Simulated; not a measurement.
# Optical response of GaAs, part 2 of 2

Aim: the dielectric function of GaAs, and the optical constants that follow from it.

DFT, PBE, plane-wave PAW, default files, scalar-relativistic, independent-particle optical response without local fields.

So far. Step 2 (Ground state and bands): There is a gap, 0.51 eV on the path, so no carriers' term is needed. The cell is left with a pressure of 3.3 GPa, as it stands unrelaxed at this level.

**3. Spectrum (continued)**

The reflectivity at normal incidence, any direction has structure finer than the step of the table below, so its rows give means over 2 eV, whole bins alone (the curve runs from 0 to 20 eV). Peaks (eV: height): 2.2: 47.9, 4.3: 66.5, 7.0: 62.0, 11.7: 59.2.

The reflectivity at normal incidence, any direction by photon energy; means over each step:

| photon energy (eV) | reflectivity at normal incidence, any direction (%) |
| --- | --- |
| 2 | 40.7 |
| 4 | 51.5 |
| 6 | 58.5 |
| 8 | 57.6 |
| 10 | 56.9 |
| 12 | 55.9 |
| 14 | 43.7 |
| 16 | 21.3 |
| 18 | 8.62 |

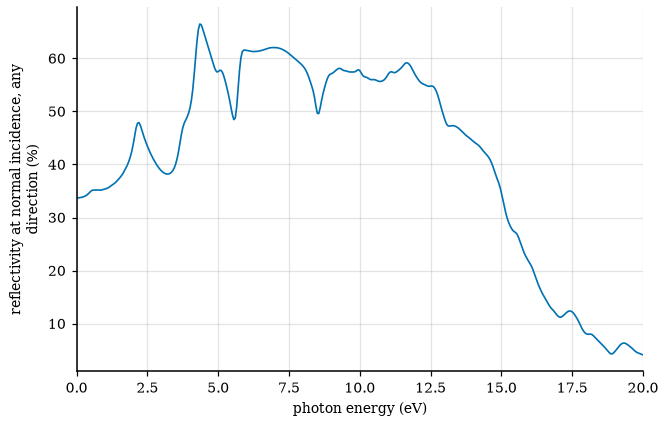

Reflectivity at normal incidence, any direction against photon energy.

Table of loss function −Im 1/ε at q → 0, any direction by energy loss; read off at these points:

| energy loss (eV) | loss function −Im 1/ε at q → 0, any direction |
| --- | --- |
| 0.0 | 0 |
| 1.0 | 0.00676 |
| 2.0 | 0.0102 |
| 3.0 | 0.0486 |
| 4.0 | 0.0308 |
| 5.0 | 0.0674 |
| 6.0 | 0.0738 |
| 7.0 | 0.104 |
| 8.0 | 0.160 |
| 9.0 | 0.193 |
| 10.0 | 0.257 |
| 11.0 | 0.336 |
| 12.0 | 0.515 |
| 13.0 | 0.976 |
| 14.0 | 1.59 |
| 15.0 | 3.47 |
| 15.6 | 3.89 |
| 16.0 | 3.75 |
| 17.0 | 2.18 |
| 18.0 | 1.48 |
| 19.0 | 1.03 |
| 19.3 | 1.28 |
| 20.0 | 0.825 |

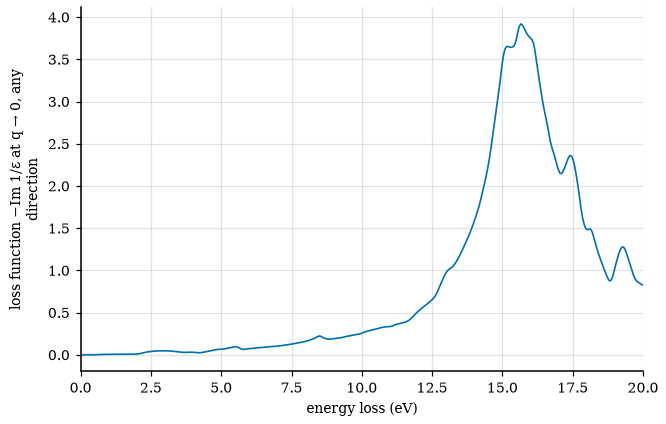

Loss function −Im 1/ε at q → 0, any direction against energy loss.

Values under 1 per cm are given as 1. The absorption coefficient, any direction by photon energy:

| photon energy (eV) | absorption coefficient, any direction (1/cm) |
| --- | --- |
| 0.00 | 1 |
| 2.00 | 1.2e5 |
| 4.00 | 9.9e5 |
| 6.00 | 1.8e6 |
| 8.00 | 1.5e6 |
| 10.00 | 1.4e6 |
| 12.00 | 1.2e6 |
| 14.00 | 8.9e5 |
| 16.00 | 4.9e5 |
| 18.00 | 3.2e5 |
| 20.00 | 3.0e5 |

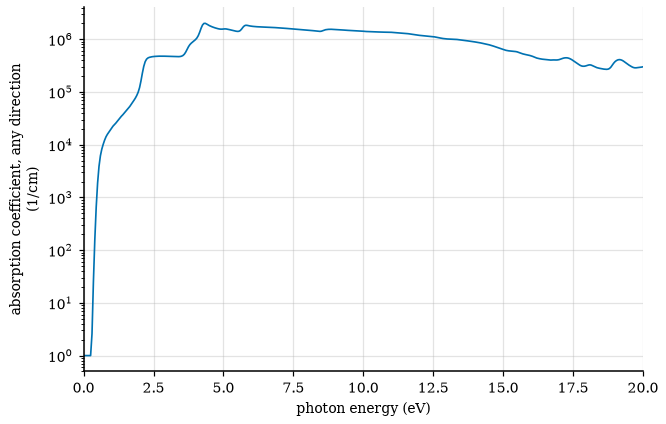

Absorption coefficient, any direction against photon energy.

From ε follow the optical constants at some laser and lamp lines:

| wavelength (nm) | n | k | R (%) | 1/α |
| --- | --- | --- | --- | --- |
| 1064 | 3.96 | 0.222 | 35.8 | 380 nm |
| 633 | 4.72 | 0.518 | 42.8 | 97 nm |
| 450 | 3.65 | 1.716 | 40.6 | 21 nm |
| 365 | 3.79 | 1.363 | 38.9 | 21 nm |
| 308 | 4.64 | 2.511 | 51.3 | 9.8 nm |
| 248 | 1.93 | 3.097 | 57.5 | 6.4 nm |
| 193 | 1.08 | 2.623 | 61.4 | 5.9 nm |

Rows near the edge hang on the gap, which this functional as a rule makes too small, and phonon-assisted absorption is left out.

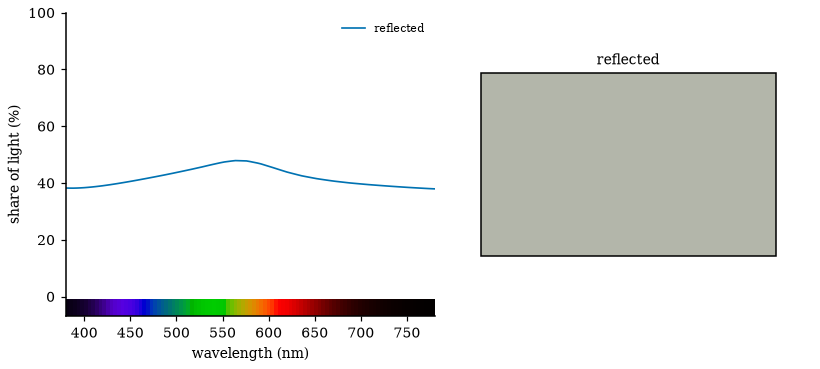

Light reflected across the visible range, with the colour that it makes of daylight (sRGB).

In reflection the computed colour is faintly yellow-green: x = 0.319, y = 0.345, luminous reflectivity 46 %.

The f-sum over the summed bands holds 10.4 of the cell's 28 electrons outside the frozen cores, 20 of which lie in bands more than 12 eV below the Fermi level, whose transitions come at higher energies. Up to 20 eV the strength has a mean oscillator energy of 4.3 eV, close to the main peak.

**4. Summary of results**

* gap on the path: 0.515 eV
* least direct gap on the path: 0.515 eV
* electronic dielectric constant ε∞, mean over x, y and z (by symmetry where fewer were run) (independent particles): 14.2
* absorption onset, first axis (α over 10⁴ cm⁻¹, or the direct gap if that lies higher): 0.695 eV
* main peak of Im epsilon, first axis: 4.24 eV
* centre of weight of the strongest loss peak in the window, first axis: 15.8 eV
* photocurrent from vertical transitions in a film 500 nm thick on a perfect mirror (two passes), AM1.5G, no front reflection, all carriers collected: 58.8 mA/cm²

**Reading.** At this level (PBE, independent particles) GaAs has ε∞ = 14.2 and n = 3.91 at 1550 nm; absorption sets in near 0.7 eV, and Im ε peaks at 4.2 eV. The gap on the path is direct, 0.51 eV. The absorption coefficient passes 10⁴ cm⁻¹ at 0.70 eV, in the infrared, so it absorbs across the visible. The strongest loss structure up to 20 eV has its centre of weight at 15.8 eV; a free-electron gas of the 10.4 electrons in the f-sum would put its plasmon at 17.8 eV. Distinct maxima of Im ε, read by a parabola through the highest points, lie at 2.26 eV (17), 4.24 eV (39) and 5.71 eV (12). The f-sum over the summed bands holds 10.4 of the cell's 28 electrons outside the frozen cores, 20 of which lie in bands more than 12 eV below the Fermi level, whose transitions come at higher energies. Up to 20 eV the strength has a mean oscillator energy of 4.3 eV, close to the main peak. In reflection the computed colour is faintly yellow-green: x = 0.319, y = 0.345, luminous reflectivity 46 %. Excitons and phonon-assisted transitions are missing, and so are local fields; PBE gaps are as a rule too small, which pulls the onset down and ε∞ up. In the base run ε includes the program's bounded estimate of what the bands above those summed add.

Calculation against experiment:

```
                  quantity  measured              PBE
band gap (direct gap) (eV)     1.412  0.51 (-0.90 eV)
```

Measured values from arxiv:0805.2212 (2008).

How well it matches: The band gap is off by -0.90 eV: a clear miss. Local and semilocal functionals usually give gaps below the measured ones. Zero-point and thermal motion shift the measured gap. No cell relaxation is part of this session.

Measured cost of this study's runs, whether or not they are used above (PBE, GaAs, 2 atoms, k-mesh 7×7×7, cutoff 420 eV), all on 4 threads of Arm Neoverse V1, shared host:

| run | dense mesh | wall time |
| --- | --- | --- |
| SCF and bands | – | 1.9 s |
| SCF and optical response | 10×10×10 | 12 s |

[Logs are printed without paths, hosts, clocks, repeated set-up lines and the standing remarks that a program may print on its own settings, such as how far it seeks lower states.]

[Hosts, paths, dates, database ids (printed as entryN), source tags and the programs' standing remarks are cut or masked in the printed files.]
